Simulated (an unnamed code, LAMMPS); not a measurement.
## Structural relaxation of amorphous Al2O3 at 2.87 g/cm^3 (90 atoms)

Aim: bring amorphous Al2O3 at 2.87 g/cm^3 (90 atoms) to a nearby minimum of the energy and see what moves.

Main program and level: unnamed code; Kohn-Sham DFT, PBE, PAW (set soft_2), plane waves.

Measured values to set the calculation against. The mean number of oxygen atoms around aluminium in anodized alumina glass was determined from the peak areas of a solid-state aluminium NMR spectrum (“Structure of alumina glass”, 2022, PMC8752723): number of O about Al 4.73.

## 1. Starting point

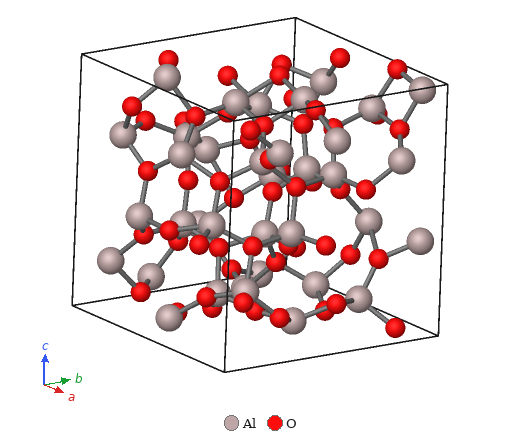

The starting structure, seen slightly off an axis (aluminium light grey, oxygen red). Bonds to atoms that aren't drawn are left out.

The cell holds 90 atoms: 36 Al and 54 O. Its edges and angles: a = 10.206 Å, b = 10.206 Å, c = 10.206 Å, α = 90.0°, β = 90.0°, γ = 90.0°. 90 atoms (36 Al, 54 O) placed at random at 2.87 g/cm³, melted at 5000 K for 10 ps at fixed volume with the Morse and Coulomb pair potential with partial charges (Pedone, Malavasi, Menziani, Cormack and Segre, J. Phys. Chem. B 110, 11780 (2006)). Quenched from 5000 K to 300 K at 50 K/ps and fixed volume, held 5 ps, then minimised at fixed cell. The density is one point of a scan and needn't be that of the real material.

Limits known from the start: The quench rate of 50 K/ps far exceeds what a furnace or splat quench reaches, so expect more defects and frozen-in strain than in a real sample. The starting topology of bonds comes from the classical model. Only the Γ point is sampled in the main run, in a cell whose shortest periodic width is 10 Å.

## 2. The classical run that made the cell

A classical potential supplies the starting structure, since it reaches far longer times than DFT.

This step: classical MD, Morse and Coulomb pair potential with partial charges (Pedone, Malavasi, Menziani, Cormack and Segre, J. Phys. Chem. B 110, 11780 (2006)) (LAMMPS 22 Jul 2025 - Update 4).

in.lmp

```
# melt-quench of Al36O54
units metal
atom_style charge
boundary p p p
region box block 0 10.2057 0 10.2057 0 10.2057
create_box 2 box
mass 1 26.9815   # Al
mass 2 15.9990   # O
create_atoms 1 random 36 35828 NULL overlap 1.5 maxtry 2000
create_atoms 2 random 54 35835 NULL overlap 1.5 maxtry 2000
pair_style hybrid/overlay pedone 5.5 coul/long 8.0
pair_coeff * * coul/long
pair_coeff 1 2 pedone 0.361581 1.900442 2.164818 0.9   # Al-O
pair_coeff 2 2 pedone 0.042395 1.379316 3.618701 22   # O-O
set type 1 charge 1.8
set type 2 charge -1.2
kspace_style pppm 1.0e-4
neigh_modify delay 0 every 1 check yes
thermo_style custom step time temp pe press density
thermo_modify norm yes
timestep 0.002
thermo 100
min_style cg
minimize 1e-4 1e-4 200 2000
reset_timestep 0
velocity all create 5000 35829 mom yes dist gaussian
fix lim all nve/limit 0.05
fix lan all langevin 5000 5000 0.2 35830 zero yes
thermo 500
run 1000 post no
unfix lim
unfix lan
thermo 833
fix md all nvt temp 5000 5000 0.2
run 5000 post no
unfix md
thermo 4700
fix md all nvt temp 5000 300 0.2
run 47000 post no
unfix md
thermo 1250
fix md all nvt temp 300 300 0.2
run 2500 post no
unfix md
thermo 100
min_style cg
minimize 0 1e-3 2000 20000
write_dump all custom glass.dump id type xs ys zs modify sort id
```

On the command line:

```console
$ lmp -in in.lmp -log none -nocite
```

Numbers of over 12 decimals in the logs are rounded to 6 here.

The log of the run:

```text
LAMMPS (22 Jul 2025 - Update 4)
Created orthogonal box = (0 0 0) to (10.2057 10.2057 10.2057)
Created 36 atoms
Created 54 atoms
PPPM initialization ...
  G vector (1/distance) = 0.38838862
  grid = 12 12 12
  estimated relative force accuracy = 4.028215e-05
   Step          Time           Temp          PotEng         Press         Density
         0   0              0             -2.5709959      678728.78      2.866969
        66   0.132          0             -13.367656     -43213.552      2.866969
Minimization stats:
  Stopping criterion = energy tolerance
  Energy initial, next-to-last, final =
[... 35 lines left out ...]
     55000   110            311.60539     -13.5046       -115196.1       2.866969
     55500   111            323.89031     -13.502399     -115349.01      2.866969
   Step          Time           Temp          PotEng         Press         Density
     55500   111            323.89031     -13.502399     -115349.01      2.866969
     55511   111.022        323.89031     -13.539774     -118936.94      2.866969
Minimization stats:
  Stopping criterion = linesearch alpha is zero
  Energy initial, next-to-last, final =
     -13.5023986968254  -13.5397736682199  -13.5397736682199
  Force two-norm initial, final = 10.513169 0.434028
  Iterations, force evaluations = 11 55
```

Hardware: 1 thread of Intel Xeon at 2.80GHz (Skylake/Cascade Lake), shared host.

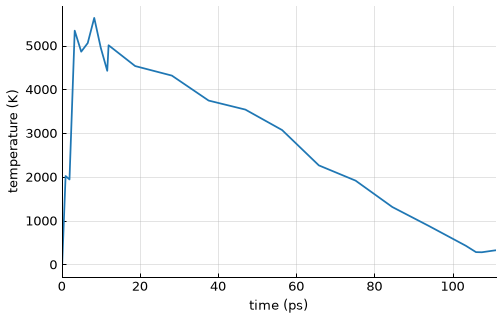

Temperature, plotted against time.

## 3. Single point at the start

The forces at the start show how far the geometry lies from a minimum of this functional.

input.yaml

```yaml
crystal:
  lattice:
    - [10.2057, 0.0, 0.0]
    - [0.0, 10.2057, 0.0]
    - [0.0, 0.0, 10.2057]
  atoms:
    - { symbol: Al, position: [0.78834, 0.44451, 0.43145] }
    - { symbol: Al, position: [0.45475, 0.74905, 0.55505] }
    - { symbol: Al, position: [0.1418, 0.77217, 0.05076] }
    - { symbol: Al, position: [0.89806, 0.95559, 0.95615] }
    - { symbol: Al, position: [0.68428, 0.14518, 0.47996] }
    - { symbol: Al, position: [0.66699, 0.89485, 0.38179] }
    - { symbol: Al, position: [0.98958, 0.80398, 0.72195] }
    - { symbol: Al, position: [0.37431, 0.02807, 0.4502] }
    - { symbol: Al, position: [0.7323, 0.67286, 0.61689] }
    - { symbol: Al, position: [0.08269, 0.30588, 0.09292] }
    - { symbol: Al, position: [0.19046, 0.37034, 0.66922] }
    - { symbol: Al, position: [0.50802, 0.31132, 0.13849] }
    - { symbol: Al, position: [0.16413, 0.05394, 0.21407] }
    - { symbol: Al, position: [0.97781, 0.50698, 0.84073] }
    - { symbol: Al, position: [0.19032, 0.78023, 0.45388] }
    - { symbol: Al, position: [0.84907, 0.19529, 0.25183] }
    - { symbol: Al, position: [0.81049, 0.45058, 0.08879] }
    - { symbol: Al, position: [0.42886, 0.4218, 0.85984] }
    - { symbol: Al, position: [0.38407, 0.86302, 0.8671] }
    - { symbol: Al, position: [0.49065, 0.13082, 0.71119] }
    - { symbol: Al, position: [0.61024, 0.01477, 0.1111] }
    - { symbol: Al, position: [0.67882, 0.88128, 0.83662] }
    - { symbol: Al, position: [0.9878, 0.23155, 0.8339] }
    - { symbol: Al, position: [0.84663, 0.7309, 0.14449] }
    - { symbol: Al, position: [0.54235, 0.7468, 0.11775] }
    - { symbol: Al, position: [0.5011, 0.52938, 0.34248] }
    - { symbol: Al, position: [0.23981, 0.66552, 0.7626] }
    - { symbol: Al, position: [0.34167, 0.15751, 0.97472] }
    - { symbol: Al, position: [0.93306, 0.94727, 0.366] }
    - { symbol: Al, position: [0.64977, 0.58331, 0.90622] }
    - { symbol: Al, position: [0.27248, 0.3086, 0.35244] }
    - { symbol: Al, position: [0.06277, 0.53584, 0.26309] }
    - { symbol: Al, position: [0.21027, 0.05594, 0.72603] }
    - { symbol: Al, position: [0.7056, 0.35835, 0.70772] }
    - { symbol: Al, position: [0.34553, 0.55618, 0.07871] }
    - { symbol: Al, position: [0.02894, 0.58319, 0.54283] }
    - { symbol: O, position: [0.44842, 0.62428, 0.2018] }
    - { symbol: O, position: [0.66941, 0.51905, 0.34263] }
    - { symbol: O, position: [0.54575, 0.04775, 0.43652] }
    - { symbol: O, position: [0.47126, 0.59135, 0.95427] }
    - { symbol: O, position: [0.0424, 0.46417, 0.6763] }
    - { symbol: O, position: [0.6962, 0.68332, 0.06538] }
    - { symbol: O, position: [0.90252, 0.70428, 0.59856] }
    - { symbol: O, position: [0.19245, 0.90239, 0.15238] }
    - { symbol: O, position: [0.49596, 0.85541, 0.99194] }
    - { symbol: O, position: [0.84695, 0.28724, 0.76458] }
    - { symbol: O, position: [0.27532, 0.12358, 0.33821] }
    - { symbol: O, position: [0.19904, 0.17528, 0.08082] }
    - { symbol: O, position: [0.85546, 0.88667, 0.7989] }
    - { symbol: O, position: [0.58382, 0.87514, 0.23033] }
    - { symbol: O, position: [0.72835, 0.95751, 0.99424] }
    - { symbol: O, position: [0.13143, 0.64636, 0.36883] }
    - { symbol: O, position: [0.07659, 0.89964, 0.42796] }
    - { symbol: O, position: [0.83451, 0.82606, 0.28732] }
    - { symbol: O, position: [0.56813, 0.98929, 0.76699] }
    - { symbol: O, position: [0.34791, 0.07907, 0.61606] }
    - { symbol: O, position: [0.18557, 0.60783, 0.10488] }
    - { symbol: O, position: [0.94904, 0.49196, 0.41906] }
    - { symbol: O, position: [0.30902, 0.02182, 0.87038] }
    - { symbol: O, position: [0.14922, 0.37874, 0.242] }
    - { symbol: O, position: [0.61817, 0.22298, 0.62428] }
    - { symbol: O, position: [0.13634, 0.21328, 0.74017] }
    - { symbol: O, position: [0.74056, 0.49375, 0.59672] }
    - { symbol: O, position: [0.28872, 0.48784, 0.77312] }
    - { symbol: O, position: [0.37604, 0.38565, 0.03515] }
    - { symbol: O, position: [0.3473, 0.85553, 0.46095] }
    - { symbol: O, position: [0.48301, 0.14395, 0.0796] }
    - { symbol: O, position: [0.79303, 0.00959, 0.45108] }
    - { symbol: O, position: [0.63068, 0.78179, 0.51695] }
    - { symbol: O, position: [0.67219, 0.70832, 0.78124] }
    - { symbol: O, position: [0.9688, 0.10255, 0.93819] }
    - { symbol: O, position: [0.96447, 0.82189, 0.04823] }
    - { symbol: O, position: [0.16492, 0.68712, 0.60667] }
    - { symbol: O, position: [0.41586, 0.24368, 0.82645] }
    - { symbol: O, position: [0.44528, 0.59857, 0.48376] }
    - { symbol: O, position: [0.2394, 0.34956, 0.51126] }
    - { symbol: O, position: [0.779, 0.2717, 0.40198] }
    - { symbol: O, position: [0.10649, 0.92736, 0.71649] }
    - { symbol: O, position: [0.39319, 0.76886, 0.71458] }
    - { symbol: O, position: [0.43355, 0.36457, 0.29197] }
    - { symbol: O, position: [0.71487, 0.11002, 0.20706] }
    - { symbol: O, position: [0.98955, 0.08446, 0.26209] }
    - { symbol: O, position: [0.65103, 0.3883, 0.09619] }
    - { symbol: O, position: [0.25043, 0.761, 0.9136] }
    - { symbol: O, position: [0.91772, 0.57435, 0.16698] }
    - { symbol: O, position: [0.03482, 0.6659, 0.82633] }
    - { symbol: O, position: [0.82272, 0.51242, 0.92097] }
    - { symbol: O, position: [0.59405, 0.43675, 0.81016] }
    - { symbol: O, position: [0.91064, 0.3155, 0.14726] }
    - { symbol: O, position: [0.04988, 0.37331, 0.93534] }
kpoints:
  mp_grid: { grid: [1, 1, 1] }
hamiltonian:
  xc: pbe
scf:
  occupations: { method: fermi_dirac, width: 0.025 }
output:
  forces: true
```

On the command line:

```console
$ dft run input.yaml --threads 4 --pin off --max-ram 8192MiB --backend cpu --events-out ev --progress --plain --runs-dir out
```

The log of the run:

```text
Engine: dft, aarch64-unknown-linux-gnu
Pseudopotentials: kind: paw
Pseudopotential: Al, paw, valence charge 3, recommended cutoff 420 eV (normal), Al.paw
Pseudopotential: O, paw, valence charge 6, recommended cutoff 420 eV (normal), O.paw
Functional definition: PBE
  parameter kappa = 0.804
  parameter beta = 0.066725
  exchange = pbe_x(kappa = kappa, mu = beta*pi^2/3)
  correlation = pbe_c(beta = beta)
Crystal: 90 atoms, lattice volume = 1062.988 Å³
Basis set: ecut = 420 eV, 20719 PW (Γ), exchange–correlation on 144×144×144 points (8 copies of the dense FFT grid, shifted against one another)
Bands: 306, of which v1, the nominal top of the filled ones, is band 216 counted from 1 (215 counted from 0)
Symmetry: 1 space group operations
Space group: P1 (ITA 1), of the structure as read, at distance tolerance 1.0e-4 Å
k-points: 1
Non-local potential: Al, projectors of the file, l = 0: 2, l = 1: 2, l = 2: 1
Non-local potential: O, projectors of the file, l = 0: 2, l = 1: 2, l = 2: 1
PAW form: soft (Blöchl's): semilocal exchange-correlation on the pseudo side does not see the compensation charge
PAW one-centre angular grid: Al, 110 points (default); XC on 64 Gauss nodes
PAW one-centre angular grid: O, 110 points (default); XC on 64 Gauss nodes
Initial density: superposition of atomic densities (neutral atoms: chi_scale 0, normalization atom), corrected by the library's trained network
Initial wavefunctions: pseudopotential atomic-orbital guess
Functional: x = pbe(κ = 0.804, μ = 0.219515), c = pbe(β = 0.066725)
SCF iter   1: F=—  HF=-50113.208499 eV  |F-HF|=—  |Δ(HF+E_count)|=         —  Δρ=2.12e-3  dr2=6.20e-2  ethr=1.77e-3  ⟨swp⟩=6.0  Hψ=1372  notcnv=0  defer=37
preconditioner: auto → Resta (q_TF=auto, 2.348 Å⁻¹)  ε∞=3.4  [insulator: Δε(μ)=3.267 eV  Ē_g=15.296 eV  σ=0.025 eV  W_gap=1.00  n_scr=250 (ndim 8)  ℏωp=23.7 eV  f_vac=0.055  D(μ)=0.00/eV (n_scr^D=0)  ε∞_Penn≈3.4]
SCF iter   2: F=—  HF=-50113.205286 eV  |F-HF|=—  |Δ(HF+E_count)|=   3.21e-3  Δρ=1.19e-3  dr2=1.55e-2  ethr=1.43e-5  ⟨swp⟩=2.0  Hψ=575  notcnv=0  defer=83
SCF iter   3: F=—  HF=-50113.208048 eV  |F-HF|=—  |Δ(HF+E_count)|=   2.76e-3  Δρ=5.24e-4  dr2=4.30e-3  ethr=3.58e-6  ⟨swp⟩=2.0  Hψ=406  notcnv=0  defer=27
automatic band count: iteration 3 solves 250 bands in place of 306: the levels show a gap, and the empty bands left out lie too high to hold charge; the band table lists the bands solved (type scf.n_extra_bands for more)
SCF iter   4: F=—  HF=-50113.208148 eV  |F-HF|=—  |Δ(HF+E_count)|=   1.00e-4  Δρ=1.45e-4  dr2=2.30e-4  ethr=9.96e-7  ⟨swp⟩=2.0  Hψ=391  notcnv=0  defer=27
SCF iter   5: F=—  HF=-50113.208180 eV  |F-HF|=—  |Δ(HF+E_count)|=   3.21e-5  Δρ=9.41e-5  dr2=7.39e-5  ethr=5.33e-8  ⟨swp⟩=2.0  Hψ=411  notcnv=0  defer=27
SCF iter   6: F=—  HF=-50113.209201 eV  |F-HF|=—  |Δ(HF+E_count)|=   1.02e-3  Δρ=2.56e-5  dr2=6.73e-6  ethr=1.71e-8  ⟨swp⟩=2.0  Hψ=430  notcnv=0  defer=27
SCF iter   7: F=—  HF=-50113.209204 eV  |F-HF|=—  |Δ(HF+E_count)|=   3.24e-6  Δρ=7.55e-6  dr2=6.57e-7  ethr=1.56e-9  ⟨swp⟩=2.0  Hψ=393  notcnv=0  defer=27
SCF iter   8: F=—  HF=-50113.209205 eV  |F-HF|=—  |Δ(HF+E_count)|=   6.73e-7  Δρ=6.51e-6  dr2=3.55e-7  ethr=2.31e-11  ⟨swp⟩=5.0  Hψ=903  notcnv=0
SCF iter   9: F=-50113.209205 eV  HF=-50113.209205 eV  |F-HF|=1.39e-8  |Δ(HF+E_count)|=   3.13e-8  Δρ=1.17e-6  dr2=1.46e-8  ethr=2.31e-11  ⟨swp⟩=2.0  Hψ=866  notcnv=0
SCF 1 converged in 9 iterations: F = -50113.209205 eV  dr2 = 1.46e-8
  greatest PAW one-centre occupation: 0.862 electrons in one spin orbital (limit 2), on the O atom at site 52 (counted from 0), in its partial waves of l = 0
SCF converged after 9 iterations
Free energy (F): -50113.209205 eV
Harris-Foulkes:  -50113.209205 eV  (|F-HF|=1.39e-8)
Internal energy: -50113.209205 eV  (E = F + TS)
E sigma→0 (E₀):  -50113.209205 eV
Fermi energy:    6.217740 eV
--- Per-component energies (eV) ---
  E_band       = -992.457654
  E_kinetic    = 10505.234913
  E_local      = -24592.628031  (includes V_loc(G=0)·N_el)
  E_nonlocal   = 2936.076748
  E_hartree    = 9226.193451
  E_xc         = -5466.422790
  E_vxc        = -6193.512454  (∫ρ·V_xc dr)
  E_paw        = -25397.072627  (= ΣΔE_a)
  E_vpaw       = -2100.147733  (= ΣTr[D̂ρ^β])
  E_aug_tail   = 0.135985  (compensation charges beyond the density's cutoff)
  E_ewald      = -17324.726854
  E_smearing   = -0.000000  (= −TS)
  E_closure    = 0.000000  (closes the sum)
  Σ components = -50113.209205   (vs F -50113.209205, Δ=0.00e0)
--- Forces (eV/Å), atoms counted from 1 ---
  atom   1  Al    -0.68907978    -0.02534888     0.24948717
  atom   2  Al     0.44911469    -0.13007878    -0.37779232
  atom   3  Al    -0.09603988     0.43338797     0.27422438
  atom   4  Al    -0.27223355    -0.13995342    -0.29190919
  atom   5  Al     0.04752369     0.12992261    -0.13541270
  atom   6  Al     0.73923303     0.21777923     0.00522976
  atom   7  Al    -0.17858202    -0.19319245     0.05577496
  atom   8  Al    -0.07231086     0.15040657     0.22464266
  atom   9  Al    -0.05339753    -0.34386451    -0.06420614
  atom  10  Al    -0.30424941    -0.05486019    -0.03078078
  atom  11  Al    -0.02754708     0.13545468     0.18027623
  atom  12  Al     0.26177680     0.17887929    -0.16098528
  atom  13  Al    -0.49547778    -0.10361670     0.09812228
  atom  14  Al    -0.12094025    -0.26439410    -0.32837259
[...]
atom  89  O      0.59009101     0.31370501    -0.32236620
  atom  90  O      0.20910310    -0.01999209    -0.18276590
  max |Σ_I F_I| component: 7.09e-5 eV/Å
```

Wall time 10 s (4 threads of Arm Neoverse V1, shared host); peak memory 1.2 GiB; 37 s of CPU time.

In the SCF lines HF is the Harris–Foulkes energy and dr2 the Hartree energy of the density residual, in eV; the loop may stop once dr2 is under the threshold and the program's other checks hold. Hψ counts applications of the Hamiltonian.

The run gave:

| Quantity | Value |
| --- | --- |
| free energy | -50113.2092 eV |
| free energy per atom | -556.8134 eV/atom |
| SCF cycles | 9 |
| r.m.s. force component | 0.3466 eV/Å |
| longest force | 1.362 eV/Å |
| Fermi energy | 6.218 eV |

The r.m.s. force component of 0.35 eV/Å sets the starting point.

Neighbours are counted within 2.33 Å (O-Al).

Length of the force by element and coordination:

| element | coordination | atoms | mean length of the force (eV/Å) | spread | least | most |
| --- | --- | --- | --- | --- | --- | --- |
| Al | all | 36 | 0.450 | 0.185 | 0.149 | 0.989 |
| Al | 4 | 30 | 0.437 | 0.187 | 0.149 | 0.989 |
| Al | 5 | 6 | 0.515 | 0.163 | 0.304 | 0.771 |
| O | all | 54 | 0.591 | 0.306 | 0.150 | 1.36 |
| O | 2 | 12 | 0.725 | 0.276 | 0.357 | 1.23 |
| O | 3 | 42 | 0.552 | 0.304 | 0.150 | 1.36 |

[end of part 1 of 4]

[Logs are printed without paths, hosts, clocks, repeated set-up lines and the standing remarks that a program may print on its own settings, such as how far it seeks lower states.]

[Hosts, paths, dates, database ids (printed as entryN), source tags and the programs' standing remarks are cut or masked in the printed files.]
